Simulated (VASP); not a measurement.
**MnAs: structure and properties in VASP**

How well does r2SCAN reproduce what experiment finds for MnAs? The cell is relaxed first, and properties follow on it. The steps: magnetic order: ferromagnetic, magnetic order: antiferromagnetic within the cell, magnetic order: antiferromagnetic, q = (0, 0, 1/2), magnetic order: antiferromagnetic, q = (1/2, 1/2, 1/2), magnetic order: antiferromagnetic, q = (1/2, 1/2, 0), the orders side by side, relaxing cell and atoms (r2SCAN), single point with fields (r2SCAN), band structure (r2SCAN), density of states (r2SCAN), zone-centre phonons (r2SCAN) and optical spectrum (r2SCAN). The start is a computed cell from the Materials Project.

Program: VASP 6.6.1. Level of theory: r2SCAN, spin-polarised from a ferromagnetic start; plane waves and PAW (Mn_pv, As), in the first sound run; inputs show where later runs differ. Results are calculated unless marked as measured.

Experimental background.

For MnAs, hexagonal NiAs-type (alpha) (phase-pure powder from solid-state synthesis, 298 K), “Local Symmetry Deviation from the Average Structure of MnAs Revealed by Pair Distribution Function” (2024, pmc:11337163) gives, by synchrotron powder XRD, Rietveld: lattice constant a (a of hexagonal cell) 3.72132 ± 3e-05 Å [room-temperature average structure; PDF shows local orthorhombic distortion]; lattice constant c (c of hexagonal cell) 5.70548 ± 2e-05 Å [room-temperature average structure; PDF shows local orthorhombic distortion].

For MnAs, hexagonal NiAs-type (stoichiometric single crystal from earlier work, 0 K), “Tunable Second-Order Structural Transition in As-Deficient MnAs” (2024, arxiv:2408.07781) quotes earlier work: moment of Mn (saturation moment per Mn at 0 K, earlier single crystal) 3.4 ± 0.03 μB [literature value quoted from ref. [15]; 0 K value is necessarily extrapolated].

Report form: the programs' logs are mostly left out.

### 1. Starting point

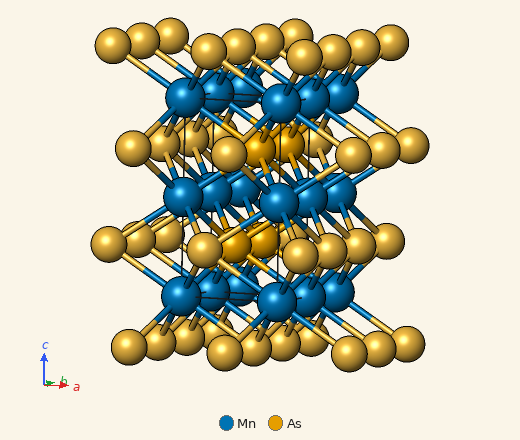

The cell as given, slightly off an axis (manganese blue, arsenic orange). 1×2×1 cells are drawn. Some periodic images of atoms are drawn too.

### 2. Magnetic order: ferromagnetic

The properties of a magnet depend on its order, so a few collinear patterns are compared first on the cell as listed, beginning with all moments parallel. r2SCAN adds the kinetic-energy density, costs more than a GGA and is run with LASPH.

The input, INCAR:

```
SYSTEM = MnAs
PREC = Accurate
ENCUT = 400
EDIFF = 1E-06
NELM = 100
ISMEAR = 0
SIGMA = 0.05
LREAL = .FALSE.
ALGO = Normal
METAGGA = R2SCAN
LASPH = .TRUE.
NBANDS = 31
ISPIN = 2
MAGMOM = 4 4 0 0
LMAXMIX = 4
LORBIT = 11
LWAVE = .FALSE.
LCHARG = .FALSE.
KPAR = 8
ISIF = 2
```

The input, POSCAR:

```
MnAs
1.0
    3.7474839740      0.0000000000      0.0000000000
   -1.8737419870      3.2454163217      0.0000000000
    0.0000000000      0.0000000000      5.7162292751
Mn As
2 2
Direct
    0.0000000000      0.0000000000      0.0000000000
    0.0000000000      0.0000000000      0.5000000000
    0.6666666700      0.3333333300      0.7500000000
    0.3333333300      0.6666666700      0.2500000000
```

The input, KPOINTS:

```
Automatic mesh
0
Gamma
7 7 4
0 0 0
```

PAW data sets: Mn_pv and As (PBE family, release 64).

The run is started by

```console
mpirun -np 8 vasp_std
```

It took 1.7 min on 8 MPI ranks of AMD EPYC 7R43, shared host; peak memory 1.5 GiB; 11 min of CPU time.

The k-mesh is coarse for a metal. The PAW data sets were made with PBE, which is usual practice but a small mismatch for other functionals.

This step gave:

```
SCF cycles                                        : 18
electrons                                         : 36
bands                                             : 31
irreducible k-points                              : 24
symmetry operations                               : 24
free energy (TOTEN)                               : -60.8621 eV
energy at zero smearing                           : -60.8611 eV
Fermi energy                                      : 6.709 eV
pressure                                          : -0.2738 GPa
moment of the cell, from the last line of the log : 7.348 μB
metallic                                          : yes
```

Spin moment in the PAW sphere by atom:

| atom | spin moment in the PAW sphere (μB) |
| --- | --- |
| Mn1 | 3.78 |
| Mn2 | 3.78 |
| As3 | -0.17 |
| As4 | -0.17 |

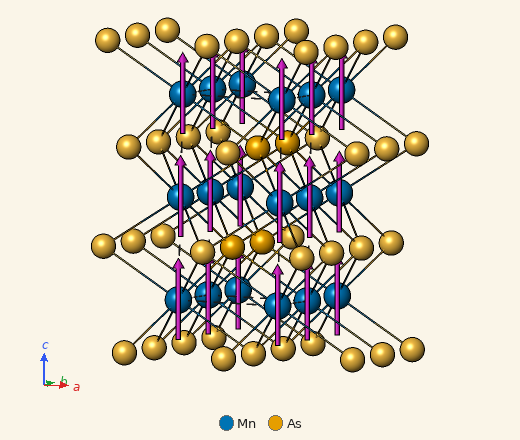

Spin moment in the PAW sphere as arrows, the longest 3.78 μB. Up and down stand for the sign. Arrows give size and sign along the axis of quantisation, drawn up and down the page. 1×2×1 cells are drawn. Some periodic images of atoms are drawn too.

The run ends ferromagnetic with a largest moment of 3.78 μB, and the mesh shows no gap.

### 3. Magnetic order: antiferromagnetic within the cell

This step: r2SCAN, spin-polarised from an antiferromagnetic start; plane waves and PAW (Mn_pv, As) (VASP 6.6.1).

Next, a pattern with opposite moments.

INCAR: that of step 2 with these lines changed.

```diff
@@ -11,5 +11,5 @@
 LASPH = .TRUE.
-NBANDS = 31
+NBANDS = 26
 ISPIN = 2
-MAGMOM = 4 4 0 0
+MAGMOM = 4 -4 0 0
 LMAXMIX = 4
```

POSCAR is that of step 2.

KPOINTS is that of step 2.

The run is started by

```console
mpirun -np 8 vasp_std
```

Run time: 74 s. Hardware: 8 MPI ranks; peak memory 1.5 GiB; 7.7 min of CPU time.

At this level the cell is under a tension of 3.0 GPa, so at these settings it is away from equilibrium.

This step gave:

| Item | Value |
| --- | --- |
| bands | 26 |
| free energy (TOTEN) | -60.5497 eV |
| energy at zero smearing | -60.5485 eV |
| Fermi energy | 6.362 eV |
| pressure | -2.964 GPa |

Spin moment in the PAW sphere by atom:

| atom | spin moment in the PAW sphere (μB) |
| --- | --- |
| Mn1 | 3.62 |
| Mn2 | -3.62 |
| As3 | 0.00 |
| As4 | 0.00 |

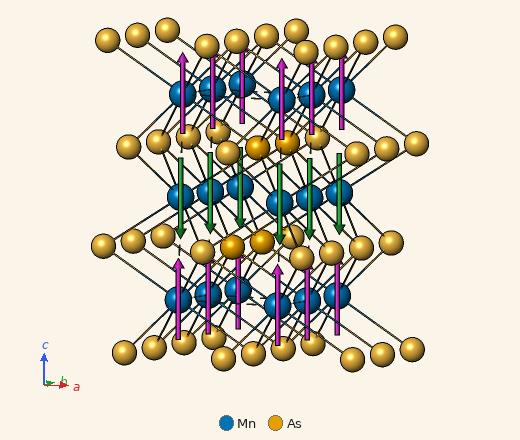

Spin moment in the PAW sphere as arrows, the longest 3.62 μB. Up and down stand for the sign. Arrows give size and sign along the axis of quantisation, drawn up and down the page. The two directions have two colours. 1×2×1 cells are drawn. Some periodic images of atoms are drawn too.

The energy lies +78.2 meV an atom from the first pattern. The run ends antiferromagnetic with a largest moment of 3.62 μB, and the mesh shows no gap.

### 4. Magnetic order: antiferromagnetic, q = (0, 0, 1/2)

System of this step: MnAs. Symmetry: P6_3/mmc, No. 194, hexagonal system. Conventional cell: a = 3.747 Å, b = 3.747 Å, c = 5.716 Å, α = 90.00°, β = 90.00°, γ = 120.00°. Mn has 6 As at 2.59 Å and 2 Mn at 2.86 Å nearest. As has 6 Mn at 2.59 Å nearest. Farther neighbours are not listed.

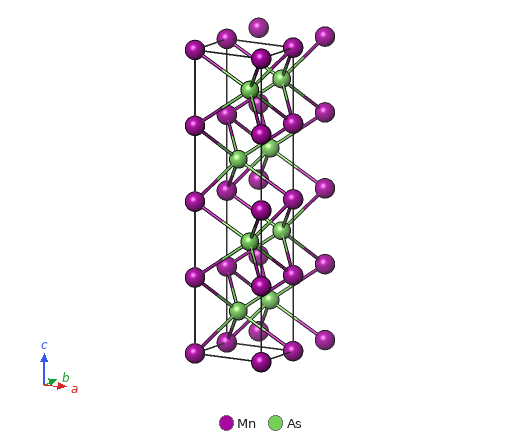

The cell of this step (manganese purple, arsenic green). Bonds to atoms that aren't drawn are left out. 1×2×1 cells are drawn. Some periodic images of atoms are drawn too.

Next, a pattern with opposite moments, which needs a doubled cell; q is given in the reciprocal vectors of the primitive cell.

INCAR: that of step 3 with these lines changed.

```diff
@@ -11,5 +11,5 @@
 LASPH = .TRUE.
-NBANDS = 26
+NBANDS = 48
 ISPIN = 2
-MAGMOM = 4 -4 0 0
+MAGMOM = 4 -4 4 -4 0 0 0 0
 LMAXMIX = 4
```

The input, POSCAR:

```
MnAs
1.0
    3.7474839740      0.0000000000      0.0000000000
   -1.8737419870      3.2454163217      0.0000000000
    0.0000000000      0.0000000000     11.4324585502
Mn As
4 4
Direct
    0.0000000000      0.0000000000      0.0000000000
    0.0000000000      0.0000000000      0.5000000000
    0.0000000000      0.0000000000      0.2500000000
    0.0000000000      0.0000000000      0.7500000000
    0.6666666700      0.3333333300      0.3750000000
    0.6666666700      0.3333333300      0.8750000000
    0.3333333300      0.6666666700      0.1250000000
    0.3333333300      0.6666666700      0.6250000000
```

The input, KPOINTS:

```
Automatic mesh
0
Gamma
7 7 2
0 0 0
```

The run is started by

```console
mpirun -np 8 vasp_std
```

Elapsed: 3.1 min, on 8 MPI ranks; peak memory 2.6 GiB; 19 min of CPU time.

At this level the cell is under a tension of 2.1 GPa, so at these settings it is away from equilibrium.

This step gave:

| Quantity | Value |
| --- | --- |
| electrons | 72 |
| bands | 48 |
| irreducible k-points | 16 |
| symmetry operations | 12 |
| free energy (TOTEN) | -121.4625 eV |
| energy at zero smearing | -121.4599 eV |
| Fermi energy | 6.562 eV |
| pressure | -2.086 GPa |

Spin moment in the PAW sphere by atom:

| atom | spin moment in the PAW sphere (μB) |
| --- | --- |
| Mn1 | 3.69 |
| Mn2 | -3.69 |
| Mn3 | 3.69 |
| Mn4 | -3.69 |
| As5 | 0.00 |
| As6 | 0.00 |
| As7 | -0.18 |
| As8 | 0.18 |

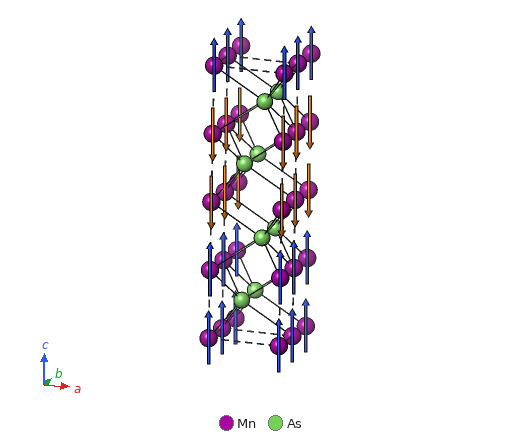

Spin moment in the PAW sphere as arrows, the longest 3.69 μB. Up and down stand for the sign. Arrows give size and sign along the axis of quantisation, drawn up and down the page. The two directions have two colours. Bonds to atoms that aren't drawn are left out. 1×2×1 cells are drawn. Some periodic images of atoms are drawn too.

Force by atom:

| atom | x (eV/Å) | y (eV/Å) | z (eV/Å) | size |
| --- | --- | --- | --- | --- |
| Mn1 | 0.000 | 0.000 | -0.424 | 0.424 |
| Mn2 | 0.000 | 0.000 | -0.424 | 0.424 |
| Mn3 | 0.000 | 0.000 | 0.424 | 0.424 |
| Mn4 | 0.000 | 0.000 | 0.424 | 0.424 |
| As5 | 0.000 | 0.000 | 0.000 | 0.000 |
| As6 | 0.000 | 0.000 | 0.000 | 0.000 |
| As7 | 0.000 | 0.000 | 0.000 | 0.000 |
| As8 | 0.000 | 0.000 | 0.000 | 0.000 |

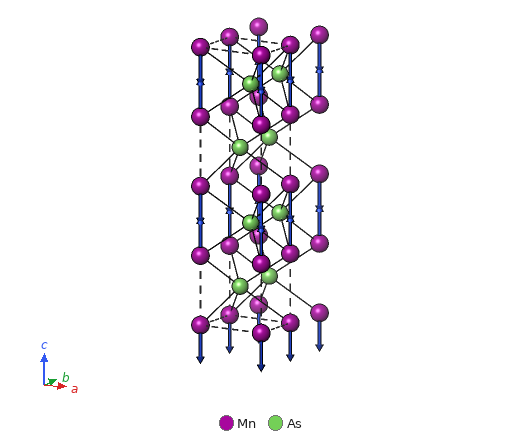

Force as arrows, the longest 0.424 eV/Å. Bonds to atoms that aren't drawn are left out. 1×2×1 cells are drawn. Some periodic images of atoms are drawn too.

The energy lies +32.8 meV an atom from the first pattern. The run ends antiferromagnetic with a largest moment of 3.69 μB, and the mesh shows no gap.

### 5. Magnetic order: antiferromagnetic, q = (1/2, 1/2, 1/2)

INCAR is that of step 4.

The input, POSCAR:

```
MnAs
1.0
    7.4949679480      0.0000000000      0.0000000000
    1.8737419870      3.2454163217      0.0000000000
    3.7474839740      0.0000000000      5.7162292751
Mn As
4 4
Direct
    0.0000000000      0.0000000000      0.0000000000
    0.5000000000      0.0000000000      0.0000000000
    0.7500000000      0.0000000000      0.5000000000
    0.2500000000      0.0000000000      0.5000000000
    0.7916666700      0.3333333300      0.7500000000
    0.2916666700      0.3333333300      0.7500000000
    0.7083333300      0.6666666700      0.2500000000
    0.2083333300      0.6666666700      0.2500000000
```

The input, KPOINTS:

```
Automatic mesh
0
Gamma
7 7 7
0 0 0
```

The run is started by

```console
mpirun -np 8 vasp_std
```

It took 9.1 min on 8 MPI ranks; peak memory 4.4 GiB.

Numbers from this step:

- SCF cycles: 17
- irreducible k-points: 64
- symmetry operations: 4
- free energy (TOTEN): -121.3302 eV
- energy at zero smearing: -121.3270 eV
- Fermi energy: 6.499 eV
- pressure: -0.7242 GPa

Spin moment in the PAW sphere by atom:

| atom | spin moment in the PAW sphere (μB) |
| --- | --- |
| Mn1 | 3.71 |
| Mn2 | -3.71 |
| Mn3 | 3.71 |
| Mn4 | -3.71 |
| As5 | 0.00 |
| As6 | 0.00 |
| As7 | -0.07 |
| As8 | 0.07 |

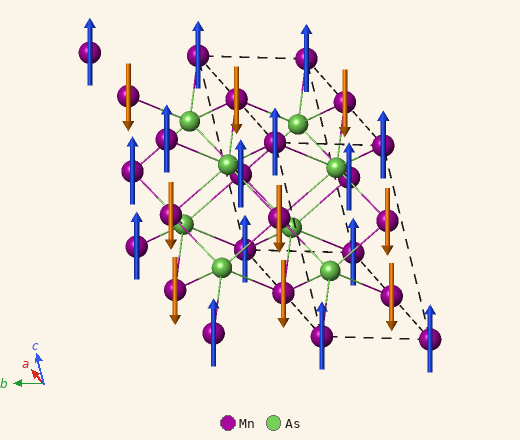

Spin moment in the PAW sphere as arrows, the longest 3.71 μB. Up and down stand for the sign. Arrows give size and sign along the axis of quantisation, drawn up and down the page. The two directions have two colours. Bonds to atoms that aren't drawn are left out. 1×2×1 cells are drawn. Some periodic images of atoms are drawn too.

Force by atom:

| atom | x (eV/Å) | y (eV/Å) | z (eV/Å) | size |
| --- | --- | --- | --- | --- |
| Mn1 | -0.173 | 0.100 | -0.154 | 0.252 |
| Mn2 | -0.173 | 0.100 | -0.154 | 0.252 |
| Mn3 | -0.173 | 0.100 | 0.154 | 0.252 |
| Mn4 | -0.173 | 0.100 | 0.154 | 0.252 |
| As5 | 0.177 | -0.102 | 0.000 | 0.205 |
| As6 | 0.177 | -0.102 | 0.000 | 0.205 |
| As7 | 0.168 | -0.097 | 0.000 | 0.194 |
| As8 | 0.168 | -0.097 | 0.000 | 0.194 |

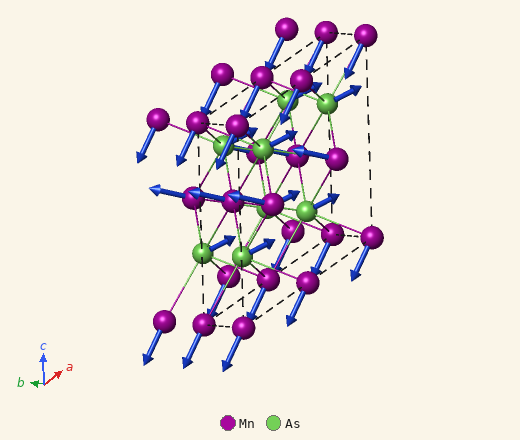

Force as arrows, the longest 0.252 eV/Å. Bonds to atoms that aren't drawn are left out. 1×2×1 cells are drawn. Some periodic images of atoms are drawn too.

The energy lies +49.4 meV an atom from the first pattern. The run ends antiferromagnetic with a largest moment of 3.71 μB, and the mesh shows no gap.

### 6. Magnetic order: antiferromagnetic, q = (1/2, 1/2, 0)

INCAR is that of step 5.

The input, POSCAR:

```
MnAs
1.0
    7.4949679480      0.0000000000      0.0000000000
    1.8737419870      3.2454163217      0.0000000000
    0.0000000000      0.0000000000      5.7162292751
Mn As
4 4
Direct
    0.0000000000      0.0000000000      0.0000000000
    0.5000000000      0.0000000000      0.0000000000
    0.0000000000      0.0000000000      0.5000000000
    0.5000000000      0.0000000000      0.5000000000
    0.1666666700      0.3333333300      0.7500000000
    0.6666666700      0.3333333300      0.7500000000
    0.8333333300      0.6666666700      0.2500000000
    0.3333333300      0.6666666700      0.2500000000
```

The input, KPOINTS:

```
Automatic mesh
0
Gamma
7 7 4
0 0 0
```

The run is started by

```console
mpirun -np 8 vasp_std
```

Elapsed: 6.5 min, on 8 MPI ranks; peak memory 3.6 GiB; 41 min of CPU time.

At this level the cell is under a tension of 2.2 GPa, so at these settings it is away from equilibrium.

This step gave:

```
SCF cycles              : 19
irreducible k-points    : 48
symmetry operations     : 8
free energy (TOTEN)     : -121.1773 eV
energy at zero smearing : -121.1750 eV
Fermi energy            : 6.525 eV
pressure                : -2.197 GPa
```

Spin moment in the PAW sphere by atom:

| atom | spin moment in the PAW sphere (μB) |
| --- | --- |
| Mn1 | 3.65 |
| Mn2 | -3.65 |
| Mn3 | 3.65 |
| Mn4 | -3.65 |
| As5 | -0.02 |
| As6 | 0.02 |
| As7 | -0.02 |
| As8 | 0.02 |

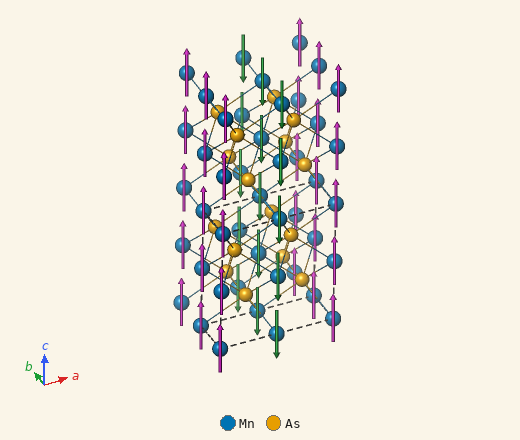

Spin moment in the PAW sphere as arrows, the longest 3.65 μB. Up and down stand for the sign. Arrows give size and sign along the axis of quantisation, drawn up and down the page. The two directions have two colours. Bonds to atoms that aren't drawn are left out. 1×2×2 cells are drawn. Some periodic images of atoms are drawn too.

The energy lies +68.4 meV an atom from the first pattern. The run ends antiferromagnetic with a largest moment of 3.65 μB, and the mesh shows no gap.

### 7. The orders side by side

This step: collinear orders at r2SCAN; plane waves and PAW (VASP 6.6.1).

No new run; the numbers come from the runs before.

Patterns, by row:

| start | atoms | energy less that of the first (meV/atom) | largest site moment (μB) | end state |
| --- | --- | --- | --- | --- |
| ferromagnetic | 4 | 0 | 3.78 | ferromagnetic |
| antiferromagnetic within the cell | 4 | 78.2 | 3.62 | antiferromagnetic |
| antiferromagnetic, q = (0, 0, 1/2) | 8 | 32.8 | 3.69 | antiferromagnetic |
| antiferromagnetic, q = (1/2, 1/2, 1/2) | 8 | 49.4 | 3.71 | antiferromagnetic |
| antiferromagnetic, q = (1/2, 1/2, 0) | 8 | 68.4 | 3.65 | antiferromagnetic |

The session goes on in the lowest magnetic state found: ferromagnetic. The next one lies 32.8 meV an atom higher.

### 8. Relaxing cell and atoms (r2SCAN)

This step: r2SCAN, spin-polarised from a ferromagnetic start; plane waves and PAW (Mn_pv, As) (VASP 6.6.1).

System of this step: MnAs. Symmetry: P6_3/mmc, No. 194, hexagonal system. The conventional cell has a = 3.747 Å, b = 3.747 Å, c = 5.716 Å, α = 90.00°, β = 90.00°, γ = 120.00°. Mn has 6 As at 2.59 Å and 2 Mn at 2.86 Å nearest. As has 6 Mn at 2.59 Å nearest. Farther neighbours are not listed.

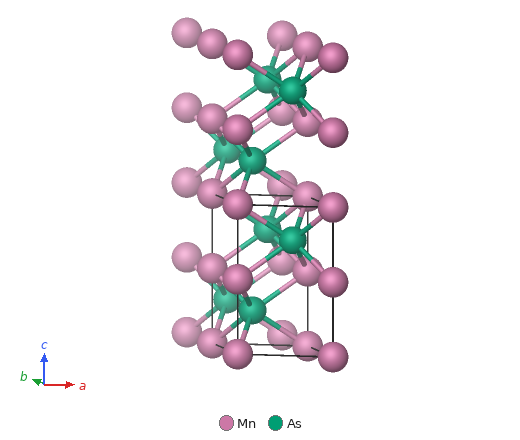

The cell of this step (manganese pink, arsenic teal). Bonds to atoms that aren't drawn are left out. 1×2×2 cells are drawn. Some periodic images of atoms are drawn too.

Properties are meant for the cell that this level of theory prefers, so cell and atoms are relaxed first (ISIF = 3) until forces and stress are small; EDIFFG sets the threshold.

INCAR: that of step 6 with these lines changed.

```diff
@@ -11,5 +11,5 @@
 LASPH = .TRUE.
-NBANDS = 48
+NBANDS = 31
 ISPIN = 2
-MAGMOM = 4 -4 4 -4 0 0 0 0
+MAGMOM = 3.78 3.78 -0.17 -0.17
 LMAXMIX = 4
@@ -19,2 +19,5 @@
 KPAR = 8
-ISIF = 2
+IBRION = 2
+NSW = 60
+ISIF = 3
+EDIFFG = -0.01
```

The input, POSCAR:

```
MnAs
1.0
    3.7474839740      0.0000000000      0.0000000000
   -1.8737419870      3.2454163217      0.0000000000
    0.0000000000      0.0000000000      5.7162292751
Mn As
2 2
Direct
    0.0000000000      0.0000000000      0.0000000000
    0.0000000000      0.0000000000      0.5000000000
    0.6666666700      0.3333333300      0.7500000000
    0.3333333300      0.6666666700      0.2500000000
```

KPOINTS is that of step 6.

The run is started by

```console
mpirun -np 8 vasp_std
```

Elapsed: 2.6 min, on 8 MPI ranks; peak memory 1.7 GiB.

The magnetic order is the lowest of the few collinear ones that converged above; longer or canted patterns were not tried. The run keeps the 24 symmetry operations of its start, so it cannot find a distortion of lower symmetry.

Relaxation path:

| step | energy less that of the first step (eV) | largest force (eV/Å) | pressure (GPa) | volume (Å³) |
| --- | --- | --- | --- | --- |
| 1 | 0.0000 | 0.0000 | -0.27 | 69.52 |
| 2 | -0.0002 | 0.0000 | 0.14 | 69.22 |
| 3 | -0.0002 | 0.0000 | 0.05 | 69.29 |

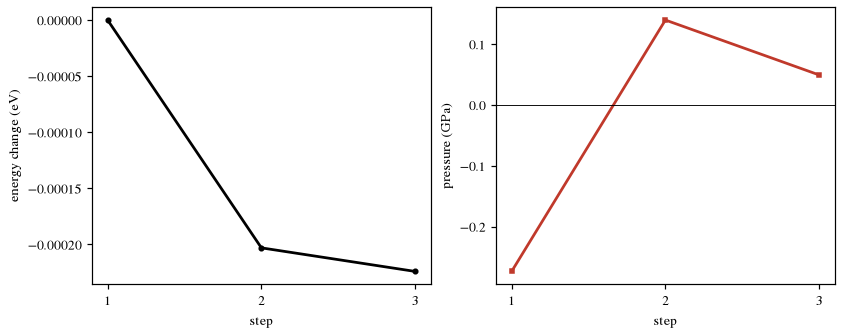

Energy and pressure along the relaxation.

| conventional cell, symmetrised | before | after | change |
| --- | --- | --- | --- |
| a (Å) | 3.747 | 3.743 | -0.1 % |
| b (Å) | 3.747 | 3.743 | -0.1 % |
| c (Å) | 5.716 | 5.711 | -0.1 % |
| volume (Å³/atom) | 17.38 | 17.32 | -0.3 % |

Final coordinates:

```
Mn As
1.0
     3.74300    0.00000    0.00000
    -1.87150    3.24153    0.00000
     0.00000    0.00000    5.71104
Mn As
2 2
Cartesian
  0.0000 0.0000 0.0000
  0.0000 0.0000 2.8555
  1.8715 1.0805 4.2833
  0.0000 2.1610 1.4278
```

This step gave:

```yaml
electrons: 36
bands: 31
irreducible_k_points: 24
symmetry_operations: 24
free_energy_toten: -60.8624 eV
energy_at_zero_smearing: -60.8614 eV
fermi_energy: 6.751 eV
pressure: 0.04928 GPa
moment_of_the_cell_from_the_last_line_of_the_log: 7.346 μB
scf_cycles_over_all_ionic_steps: 35
```

Spin moment in the PAW sphere by atom:

| atom | spin moment in the PAW sphere (μB) |
| --- | --- |
| Mn1 | 3.78 |
| Mn2 | 3.78 |
| As3 | -0.17 |
| As4 | -0.17 |

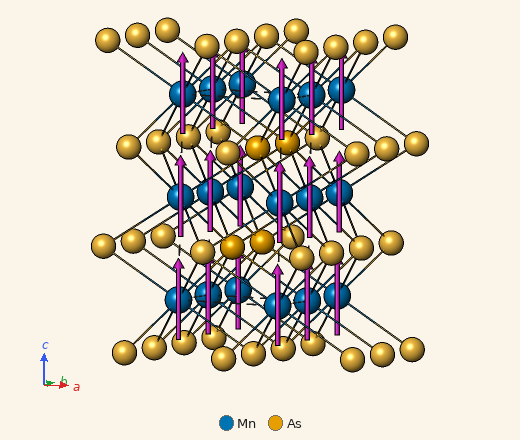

Spin moment in the PAW sphere as arrows, the longest 3.78 μB. Up and down stand for the sign. Arrows give size and sign along the axis of quantisation, drawn up and down the page. 1×2×1 cells are drawn. Some periodic images of atoms are drawn too.

It ends with forces that vanish by symmetry and a pressure of 0.05 GPa.

(Continued in part 2 of 3.)

[Lines on the potential files, build, host, timing and source positions are cut from VASP's logs without a mark.]

[Logs are printed without paths, hosts, clocks, repeated set-up lines and the standing remarks that a program may print on its own settings, such as how far it seeks lower states.]

[Hosts, paths, dates, database ids (printed as entryN), source tags and the programs' standing remarks are cut or masked in the printed files.]

[A measured line is paired with the nearest computed mode of its activity, which favours agreement.]

[In band tables of VASP the shares of atoms and orbitals are scaled to a sum of 1 inside the atoms' spheres.]
